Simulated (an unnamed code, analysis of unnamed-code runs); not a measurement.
# The vacancy V_Cl (site 2) in AlCl3 (C2/m) at charge +1

How does the lattice of AlCl3 (C2/m) respond to V_Cl (site 2) at charge +1, and which states lie at the filling edge? The model is a cell of 32 host atoms with 1 Cl taken out.

Main program and level: unnamed code; plane-wave PAW DFT, PBEsol; relaxation and single points of a defect supercell at fixed charge in a uniform background.

### 1. The structure

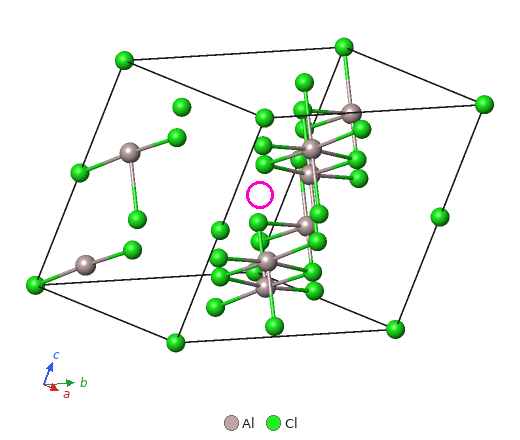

The starting structure, seen slightly off an axis (aluminium light grey, chlorine green). A ring marks the centre wherever it is empty. Bonds to atoms that aren't drawn are left out. Some periodic images of atoms are drawn too.

The cell holds 31 atoms: 8 Al and 23 Cl. Its edges and angles: a = 12.201 Å, b = 7.477 Å, c = 11.866 Å, α = 74.4°, β = 49.4°, γ = 69.5°. It derives from AlCl3 (space group C2/m). Nearest the centre at fractional (0.358, 0.431, 0.822): Al4 at 2.32 Å, Al6 at 2.32 Å, Cl31 at 3.14 Å, Cl10 at 3.30 Å, Cl9 at 3.30 Å, Cl24 at 3.30 Å, Cl27 at 3.30 Å, Cl18 at 3.41 Å. The cell carries charge +1.

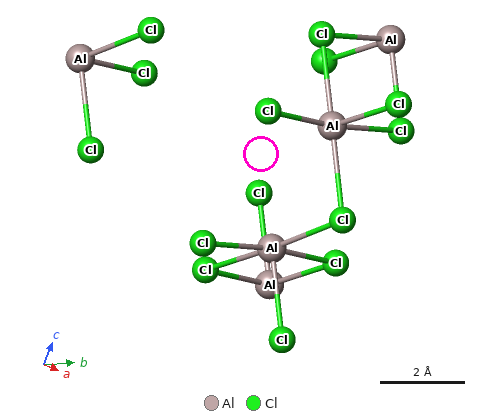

The atoms within 5 Å of the centre. A ring marks the centre wherever it is empty.

Screening for the image-charge correction: ε∞ = (3.40, 3.40, 3.03), ε0 = (6.45, 6.46, 3.66), computed on the host (DFPT, PBEsol, on the LDA cell), and a cell off the functional's own equilibrium shifts the ionic part.

The cell's shortest repeat is 7.5 Å.

### 2. Relaxation, PBEsol

Each atom starts 0.08 Å or so off its site in a random direction. Forces are taken at the zone centre alone. The cell holds 1 electron fewer than the neutral one, with a uniform background that keeps it neutral on the whole.

qp1.relax_smeared/input.yaml reads:

```yaml
crystal:
  lattice:
    - [-1.9059097, 10.27623685, 6.29588]
    - [4.02775099, 0.0, 6.29943019]
    - [5.93366069, 10.27623685, 0.00355019]
  atoms:
    - { symbol: Al, position: [0.08331637, 0.91668363, 0.08331637] }
    - { symbol: Al, position: [0.08331637, 0.91668363, 0.58331637] }
    - { symbol: Al, position: [0.58331637, 0.41668363, 0.08331637] }
    - { symbol: Al, position: [0.58331637, 0.41668363, 0.58331637] }
    - { symbol: Al, position: [0.41668363, 0.58331637, 0.41668363] }
    - { symbol: Al, position: [0.41668363, 0.58331637, 0.91668363] }
    - { symbol: Al, position: [0.91668363, 0.08331637, 0.41668363] }
    - { symbol: Al, position: [0.91668363, 0.08331637, 0.91668363] }
    - { symbol: Cl, position: [0.49856058, 0.29035388, 0.00143942] }
    - { symbol: Cl, position: [0.49856058, 0.29035388, 0.50143942] }
    - { symbol: Cl, position: [0.99856058, 0.79035388, 0.00143942] }
    - { symbol: Cl, position: [0.99856058, 0.79035388, 0.50143942] }
    - { symbol: Cl, position: [0.00143942, 0.20964612, 0.49856058] }
    - { symbol: Cl, position: [0.00143942, 0.20964612, 0.99856058] }
    - { symbol: Cl, position: [0.50143942, 0.70964612, 0.49856058] }
    - { symbol: Cl, position: [0.50143942, 0.70964612, 0.99856058] }
    - { symbol: Cl, position: [0.32165125, 0.88925777, 0.35800326] }
    - { symbol: Cl, position: [0.32165125, 0.88925777, 0.85800326] }
    - { symbol: Cl, position: [0.82165125, 0.38925777, 0.35800326] }
    - { symbol: Cl, position: [0.82165125, 0.38925777, 0.85800326] }
    - { symbol: Cl, position: [0.35800326, 0.43108772, 0.32165125] }
    - { symbol: Cl, position: [0.35800326, 0.43108772, 0.82165125] }
    - { symbol: Cl, position: [0.85800326, 0.93108772, 0.32165125] }
    - { symbol: Cl, position: [0.85800326, 0.93108772, 0.82165125] }
    - { symbol: Cl, position: [0.17834875, 0.61074223, 0.14199674] }
    - { symbol: Cl, position: [0.17834875, 0.61074223, 0.64199674] }
    - { symbol: Cl, position: [0.67834875, 0.11074223, 0.14199674] }
    - { symbol: Cl, position: [0.67834875, 0.11074223, 0.64199674] }
    - { symbol: Cl, position: [0.14199674, 0.06891228, 0.17834875] }
    - { symbol: Cl, position: [0.14199674, 0.06891228, 0.67834875] }
    - { symbol: Cl, position: [0.64199674, 0.56891228, 0.17834875] }
    - { symbol: Cl, position: [0.64199674, 0.56891228, 0.67834875] }
  supercell: [1, 1, 1]
  defects: [{ vacancy: 21 }]
total_charge: 1
basis:
  ecutwfc: 420
  xc_grid: 2
hamiltonian:
  xc: pbesol
kpoints:
  mp_grid: { grid: [1, 1, 1] }
scf:
  occupations: { method: fermi_dirac, width: 0.01 }
  max_iter: 100
output:
  forces: true
  charged_corrections: { epsilon: [3.4, 3.4, 3.03], static_epsilon: [6.45, 6.46, 3.66] }
relax:
  f_tol: 0.01
  max_steps: 80
  random_displacement: { amplitude: 0.08, seed: 7 }
checkpoint:
  write: "../qp1.relax_smeared.run"
  compress: false
  write_wavefunctions: true
  write_every: 100000
```

Started as:

```sh
$ dft run input.yaml --threads 4 --pin off --max-ram 7536MiB --backend cpu --events-out ev --progress --plain --runs-dir out
```

Numbers of over 12 decimals in the logs are rounded to 6 here.

The log of the run:

```text
[... repeated set-up lines and file paths are left out, and long positions are rounded to six places ...]
Engine: dft, x86_64-unknown-linux-gnu
Pseudopotentials: kind: paw
Pseudopotential: Al, paw, valence charge 3, recommended cutoff 420 eV (normal), Al.paw
Pseudopotential: Cl, paw, valence charge 7, recommended cutoff 420 eV (normal), Cl.paw
Functional definition: PBEsol
  exchange = pbesol_x
  correlation = pbesol_c
Crystal: 31 atoms, lattice volume = 767.930 Å³
Basis set: ecut = 420 eV, 15041 PW (Γ), exchange–correlation on 180×100×160 points (8 copies of the dense FFT grid, shifted against one another)
Bands: 123, of which v1, the nominal top of the filled ones, is band 92 counted from 1 (91 counted from 0)
Symmetry: 1 space group operations
k-points: 1
Non-local potential: Al, projectors of the file, l = 0: 2, l = 1: 2, l = 2: 1
Non-local potential: Cl, projectors of the file, l = 0: 2, l = 1: 2, l = 2: 2
PAW form: soft (Blöchl's): semilocal exchange-correlation on the pseudo side does not see the compensation charge
PAW frozen core: Al, regenerated for the run's functional, and the local potential with it (the file was generated under x = pbe(κ = 0.804, μ = 0.219515), c = pbe(β = 0.066725))
PAW frozen core: Cl, regenerated for the run's functional, and the local potential with it (the file was generated under x = pbe(κ = 0.804, μ = 0.219515), c = pbe(β = 0.066725))
PAW one-centre angular grid: Al, 110 points (default); XC on 64 Gauss nodes
PAW one-centre angular grid: Cl, 110 points (default); XC on 64 Gauss nodes
Initial density: superposition of atomic densities (neutral atoms scaled as one to the charged cell's electrons: chi_scale 0, normalization atom), corrected by the library's trained network
Initial wavefunctions: pseudopotential atomic-orbital guess
Functional: x = pbesol(κ = 0.804, μ = 0.123457), c = pbesol(β = 0.046)
SCF iter   1: F=—  HF=-28642.899858 eV  |F-HF|=—  |Δ(HF+E_count)|=         —  Δρ=3.80e-3  dr2=5.13e-1  ethr=1.77e-3  ⟨swp⟩=10.0  Hψ=680  notcnv=0  defer=14
preconditioner: auto → Resta (q_TF=auto, 2.150 Å⁻¹)  ε∞=3.2  [insulator: Δε(μ)=3.190 eV  Ē_g=12.133 eV  σ=0.010 eV  W_gap=1.00  n_scr=136 (ndim 8)  ℏωp=18.2 eV  f_vac=0.108  D(μ)=0.00/eV (n_scr^D=0)  ε∞_Penn≈3.2]
SCF iter   2: F=—  HF=-28642.780660 eV  |F-HF|=—  |Δ(HF+E_count)|=   1.19e-1  Δρ=2.02e-3  dr2=1.23e-1  ethr=2.79e-4  ⟨swp⟩=4.0  Hψ=217  notcnv=0  defer=22
SCF iter   3: F=—  HF=-28642.756926 eV  |F-HF|=—  |Δ(HF+E_count)|=   2.37e-2  Δρ=6.55e-4  dr2=1.06e-2  ethr=6.68e-5  ⟨swp⟩=3.0  Hψ=180  notcnv=0  defer=22
SCF iter   4: F=—  HF=-28642.760871 eV  |F-HF|=—  |Δ(HF+E_count)|=   3.94e-3  Δρ=1.97e-4  dr2=7.19e-4  ethr=5.78e-6  ⟨swp⟩=3.0  Hψ=188  notcnv=0  defer=22
SCF iter   5: F=—  HF=-28642.762836 eV  |F-HF|=—  |Δ(HF+E_count)|=   1.97e-3  Δρ=7.49e-5  dr2=9.36e-5  ethr=3.91e-7  ⟨swp⟩=3.0  Hψ=210  notcnv=0  defer=22
SCF iter   6: F=—  HF=-28642.763000 eV  |F-HF|=—  |Δ(HF+E_count)|=   1.64e-4  Δρ=2.49e-5  dr2=9.21e-6  ethr=5.09e-8  ⟨swp⟩=2.0  Hψ=200  notcnv=0  defer=22
SCF iter   7: F=-28642.763016 eV  HF=-28642.763016 eV  |F-HF|=2.26e-7  |Δ(HF+E_count)|=   1.61e-5  Δρ=1.05e-5  dr2=1.61e-6  ethr=1.36e-9  ⟨swp⟩=4.0  Hψ=403  notcnv=0
SCF 1 converged in 7 iterations: F = -28642.763016 eV  dr2 = 1.61e-6
  greatest PAW one-centre occupation: 0.908 electrons in one spin orbital (limit 2), on the Cl atom at site 30 (counted from 0), in its partial waves of l = 0
relax step   1: F+E_penalty+E_count = -28642.76301595 eV  Δ(F+E_penalty+E_count) = +0.000e0 eV  max|allowed force component| = 1.422e0 eV/Å  Δτ_max = 0.0000 Å  (7 SCF iters, dr2 threshold 2.50e-6 eV, accepted)
[... the SCF cycles and remarks between the steps are left out from here to the last step ...]
relax step   2: F+E_penalty+E_count = -28644.01724003 eV  Δ(F+E_penalty+E_count) = -1.254e0 eV  max|allowed force component| = 1.102e0 eV/Å  Δτ_max = 0.1948 Å  (6 SCF iters, dr2 threshold 1.00e-4 eV, accepted)
relax step   3: F+E_penalty+E_count = -28644.38402374 eV  Δ(F+E_penalty+E_count) = -3.668e-1 eV  max|allowed force component| = 1.393e-1 eV/Å  Δτ_max = 0.2000 Å  (5 SCF iters, dr2 threshold 7.59e-5 eV, accepted)
relax step   4: F+E_penalty+E_count = -28644.40505013 eV  Δ(F+E_penalty+E_count) = -2.103e-2 eV  max|allowed force component| = 6.902e-2 eV/Å  Δτ_max = 0.1190 Å  (6 SCF iters, dr2 threshold 1.21e-6 eV, accepted)
relax step   5: F+E_penalty+E_count = -28644.40725405 eV  Δ(F+E_penalty+E_count) = -2.204e-3 eV  max|allowed force component| = 5.579e-2 eV/Å  Δτ_max = 0.0297 Å  (6 SCF iters, dr2 threshold 2.98e-7 eV, accepted)
relax step   6: F+E_penalty+E_count = -28644.40855175 eV  Δ(F+E_penalty+E_count) = -1.298e-3 eV  max|allowed force component| = 7.183e-3 eV/Å  Δτ_max = 0.0124 Å  (5 SCF iters, dr2 threshold 7.65e-7 eV, accepted)
iter 1 solved again at ethr=7.00e-11 eV; its pass at ethr=3.10e-3 eV (dr2=1.29e-7 eV) is discarded
SCF iter   1: F=—  HF=-28644.408572 eV  |F-HF|=—  |Δ(HF+E_count)|=         —  Δρ=3.13e-6  dr2=1.29e-7  ethr=7.00e-11  ⟨swp⟩=1.0  Hψ=344  notcnv=0  defer=22
SCF iter   2: F=-28644.408552 eV  HF=-28644.408552 eV  |F-HF|=4.38e-8  |Δ(HF+E_count)|=   2.04e-5  Δρ=1.79e-6  dr2=4.97e-8  ethr=5.43e-11  ⟨swp⟩=2.0  Hψ=389  notcnv=0
SCF 7 converged in 2 iterations: F = -28644.408552 eV  dr2 = 4.97e-8
relax step   7: F+E_penalty+E_count = -28644.40855178 eV  Δ(F+E_penalty+E_count) = -2.164e-8 eV  max|allowed force component| = 7.189e-3 eV/Å  Δτ_max = 0.0000 Å  (2 SCF iters, accepted)
NSCF: frozen V_eff on 1 k-points
the band table was solved once a step of the walk had ended and its energy, with any forces and stress, was formed, with the checks that follow a solve (709 applications of the Hamiltonian). They found nothing against the state; [...]
SCF converged after 2 iterations
Free energy (F): -28644.408552 eV
Harris-Foulkes:  -28644.408552 eV  (|F-HF|=4.38e-8)
Internal energy: -28644.408552 eV  (E = F + TS)
E sigma→0 (E₀):  -28644.408552 eV
Fermi energy:    3.470956 eV
--- Per-component energies (eV) ---
  E_band       = -712.440245
  E_kinetic    = 3903.525239
  E_local      = -7319.500642  (includes V_loc(G=0)·N_el)
  E_nonlocal   = 737.530097
  E_hartree    = 2475.848660
  E_xc         = -2750.045059
  E_vxc        = -3022.243554  (∫ρ·V_xc dr)
  E_paw        = -18396.017474  (= ΣΔE_a)
  E_vpaw       = 36.549208  (= ΣTr[D̂ρ^β])
  E_aug_tail   = 0.002144  (compensation charges beyond the density's cutoff)
  E_ewald      = -7297.708567
  E_core_change = 1.957051  (= ΣΔE_core)
  E_smearing   = -0.000000  (= −TS)
  E_closure    = -0.000000  (closes the sum)
  E_deformation_potential = 9.185173  (in the stress; not in F)
  Σ components = -28644.408552   (vs F -28644.408552, Δ=0.00e0)
--- Forces (eV/Å), atoms counted from 1 ---
  atom   1  Al     0.00142886    -0.00289993     0.00002636
  atom   2  Al     0.00484189     0.00467017     0.00023457
  atom   3  Al    -0.00297121     0.00495215     0.00345419
  atom   4  Al     0.00145912    -0.00511787    -0.00126929
  atom   5  Al    -0.00140151    -0.00373754     0.00014575
  atom   6  Al     0.00076948     0.00221209     0.00163346
  atom   7  Al     0.00120819     0.00468000     0.00165728
  atom   8  Al    -0.00206085    -0.00718889    -0.00155105
  atom   9  Cl    -0.00133542    -0.00626435     0.00080554
  atom  10  Cl     0.00371149     0.00382605     0.00063867
  atom  11  Cl    -0.00046550     0.00280907     0.00010005
  atom  12  Cl     0.00116988    -0.00016318     0.00149366
  atom  13  Cl    -0.00082044    -0.00618905     0.00209826
  atom  14  Cl    -0.00121998     0.00450217     0.00032437
  atom  15  Cl    -0.00208097     0.00142575     0.00294322
  atom  16  Cl    -0.00113937    -0.00173532    -0.00052742
  atom  17  Cl    -0.00363425     0.00343897    -0.00084600
  atom  18  Cl    -0.00219881     0.00131297     0.00029135
  atom  19  Cl     0.00351206     0.00062880    -0.00063034
  atom  20  Cl     0.00479717    -0.00023339    -0.00076474
  atom  21  Cl     0.00205416    -0.00156579    -0.00219067
  atom  22  Cl    -0.00000125    -0.00065085     0.00067886
  atom  23  Cl    -0.00267841     0.00127371    -0.00004430
  atom  24  Cl    -0.00090635    -0.00188050     0.00020349
  atom  25  Cl    -0.00123761     0.00334323    -0.00017738
  atom  26  Cl    -0.00143442    -0.00142942    -0.00201024
  atom  27  Cl     0.00143430    -0.00387083    -0.00194421
  atom  28  Cl    -0.00118461    -0.00120926    -0.00076803
  atom  29  Cl    -0.00028787     0.00038990    -0.00078831
  atom  30  Cl     0.00261769    -0.00173715    -0.00046114
  atom  31  Cl    -0.00191966     0.00641712    -0.00272473
  max |Σ_I F_I| component: 3.12e-5 eV/Å
--- Charged-cell corrections in eV (Makov–Payne, q = +1.000 e, ε = [6.450, 6.460, 3.660]) ---
  F (periodic)     = -28644.408552  (uncorrected; the corrections below are reported, never added to it)
  E_corr1          = +0.419859  (monopole, q²α_M/2ε̄L, of the cell on which ε is isotropic)
  F Makov-Payne    = -28643.988693  (F + E_corr1; no measured alignment; for a localised charge, not one spread in a band: unchecked)
  no potential alignment in this run, which stands beside a crystal: run the host's input off dft write-host-input, and read the two finished runs by dft place-levels (neither reads a slab, a wire or a sheet, whose cell leaves a vacuum)
--- Band table (eV) ---
  k-point 0: bands = ["-13.7246", "-13.3446", "-13.2818", "-13.2263", [... 115 left out ...] "9.8260", "9.9087", "10.0266", "10.1085"]
--- Relaxed structure (7 steps of the walk, 7 accepted, 0 SCFs on fresh bases) ---
  F+E_penalty+E_count = -28644.40855178 eV   max|allowed force component| = 7.189e-3 eV/Å
  atoms:
    - { symbol: Al, position: [0.077449, 0.919926, 0.080429] }
    - { symbol: Al, position: [0.079165, 0.920590, 0.584894] }
    - { symbol: Al, position: [0.582760, 0.410947, 0.093147] }
    - { symbol: Al, position: [0.610680, 0.410024, 0.544743] }
    - { symbol: Al, position: [0.407188, 0.588312, 0.423080] }
    - { symbol: Al, position: [0.411628, 0.609876, 0.942636] }
    - { symbol: Al, position: [0.924936, 0.071118, 0.411189] }
    - { symbol: Al, position: [0.913259, 0.085730, 0.915476] }
    - { symbol: Cl, position: [0.485903, 0.304877, 0.011974] }
    - { symbol: Cl, position: [0.477141, 0.294662, 0.527614] }
    - { symbol: Cl, position: [0.997189, 0.792335, -0.002852] }
    - { symbol: Cl, position: [0.996008, 0.785986, 0.504720] }
    - { symbol: Cl, position: [0.002417, 0.208633, 0.492141] }
    - { symbol: Cl, position: [0.000234, 0.210585, 0.996736] }
    - { symbol: Cl, position: [0.502873, 0.705864, 0.498988] }
    - { symbol: Cl, position: [0.507108, 0.722117, 1.006155] }
    - { symbol: Cl, position: [0.318375, 0.890336, 0.360510] }
    - { symbol: Cl, position: [0.321696, 0.885940, 0.858176] }
    - { symbol: Cl, position: [0.839153, 0.387435, 0.338072] }
    - { symbol: Cl, position: [0.813338, 0.392986, 0.864989] }
    - { symbol: Cl, position: [0.354698, 0.431248, 0.326720] }
    - { symbol: Cl, position: [0.858206, 0.929553, 0.318931] }
    - { symbol: Cl, position: [0.852972, 0.939757, 0.819588] }
    - { symbol: Cl, position: [0.175750, 0.601981, 0.131880] }
    - { symbol: Cl, position: [0.173605, 0.617857, 0.647370] }
    - { symbol: Cl, position: [0.676560, 0.105053, 0.143527] }
    - { symbol: Cl, position: [0.680559, 0.115017, 0.631304] }
    - { symbol: Cl, position: [0.146786, 0.052950, 0.175266] }
    - { symbol: Cl, position: [0.136297, 0.076905, 0.678353] }
    - { symbol: Cl, position: [0.639018, 0.556645, 0.191860] }
    - { symbol: Cl, position: [0.608485, 0.545158, 0.698935] }
```

Wall time 8.7 s (4 threads of Intel Xeon Platinum 8488C (Sapphire Rapids), shared host); peak memory 0.8 GiB; 30 s of CPU time.

The steps of the relaxation:

```tsv
step	energy less that of the first step (eV)	largest force component (eV/Å)
1	0.0000	1.4218
2	-1.2542	1.1021
3	-1.6210	0.1393
4	-1.6420	0.0690
5	-1.6442	0.0558
6	-1.6455	0.0072
7	-1.6455	0.0072
```

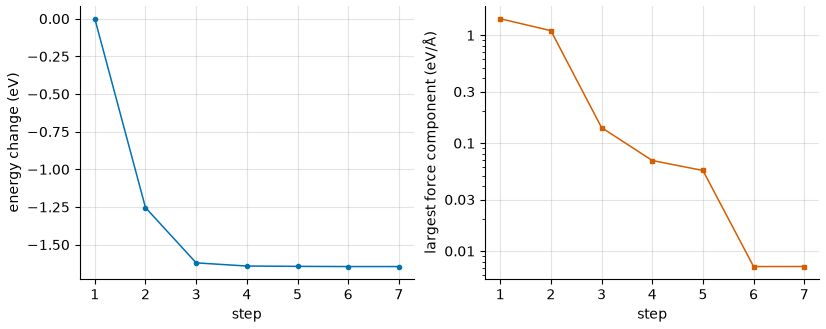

Energy and largest force along the relaxation.

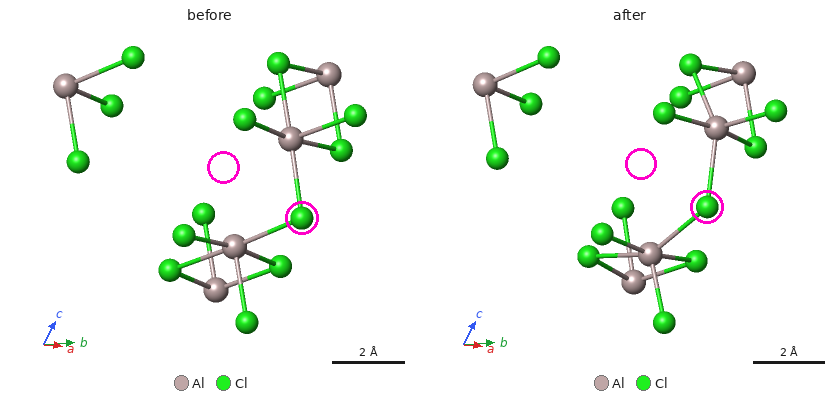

Before and after: the atoms that start within 5 Å of the centre. Cl31, which moves most, is ringed if it is among them. A ring with no atom in it marks the empty centre.

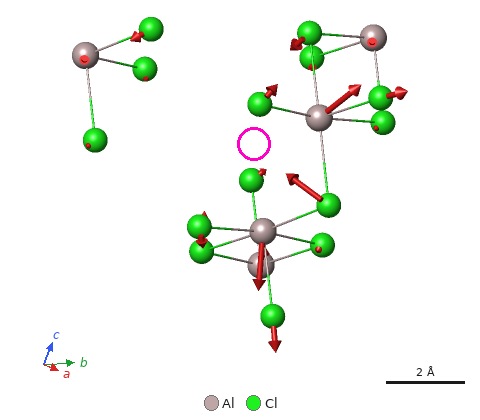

Displacements in the relaxation from the typed sites near the centre, exaggerated, the mean shift taken out; the longest in the cell stands for 0.38 Å. A ring marks the centre wherever it is empty.

The atoms that moved most (Å, from the sites as typed, ahead of the random displacement, the mean shift of all atoms taken out):

```tsv
atom	dx	dy	dz	length
Cl31	0.079	-0.122	-0.347	0.376
Al6	0.259	0.225	0.150	0.374
Al4	-0.320	-0.104	0.144	0.366
Cl10	0.202	0.060	-0.094	0.230
Cl16	0.073	0.147	0.128	0.208
Cl19	-0.171	-0.014	0.113	0.205
Cl24	-0.102	-0.120	-0.058	0.168
Cl30	0.025	0.119	-0.082	0.147
```

The relaxed structure:

```xyz
31
Lattice="-1.9059 10.2762 6.2959 4.0278 0.0000 6.2994 5.9337 10.2762 0.0036" Properties=species:S:1:pos:R:3 pbc="T T T"
Al    4.0349    1.6224    6.2829
Al    7.0276    6.8240    6.2997
Al    1.0972    6.9458    6.2581
Al    3.7199   11.8734    6.4296
Al    4.1039    8.5320    6.2711
Al    7.2652   13.9167    6.4368
Al    0.9635   13.7303    6.2727
Al    4.0368   18.7925    6.2931
Cl    0.3729    5.1163    4.9798
Cl    3.4081   10.3251    4.8621
Cl    1.2739   10.2180   11.2694
Cl    4.2623   15.4218   11.2238
Cl    3.7559    5.0822    1.3312
Cl    6.7620   10.2451    1.3316
Cl    4.8454   10.2954    7.6143
Cl    7.9122   15.5506    7.7452
Cl    5.1184    6.9764    7.6143
Cl    8.0474   12.1246    7.6093
Cl    1.9671   12.0974    7.7250
Cl    5.1653   17.2469    7.5993
Cl    2.9996    7.0024    4.9509
Cl    4.0008   12.0965   11.2599
Cl    7.0226   17.1876   11.2931
Cl    2.8722    3.1613    4.8991
Cl    5.9990    8.4365    4.9874
Cl   -0.0147    8.4274    4.9218
Cl    2.9121   13.4810    5.0115
Cl    0.9735    3.3095    1.2583
Cl    4.0751    8.3715    1.3450
Cl    2.1625    8.5383    7.5304
Cl    5.1833   13.4354    7.2676
```

The largest force component ends at 0.0072 eV/Å, within the tolerance of 0.01 eV/Å. The energy fell by 1.65 eV, counted from the randomly displaced start.

Neighbours of the ideal centre at the end:

```tsv
atom	distance (Å)
Al4	2.658
Al6	2.674
Cl31	2.747
Cl10	3.098
Cl24	3.164
Cl9	3.292
Cl27	3.309
Cl18	3.382
Cl15	3.390
```

(Part 1 of 2 ends here.)

[Logs are printed without paths, hosts, clocks, repeated set-up lines and the standing remarks that a program may print on its own settings, such as how far it seeks lower states.]

[Hosts, paths, dates, database ids (printed as entryN), source tags and the programs' standing remarks are cut or masked in the printed files.]

[A defect's name tells the site on which it was built; relaxed atoms can leave that site.]

[For some hosts the program warned that the k-mesh of the response run may be too coarse for force constants and the static dielectric constant; such warnings are not shown here.]
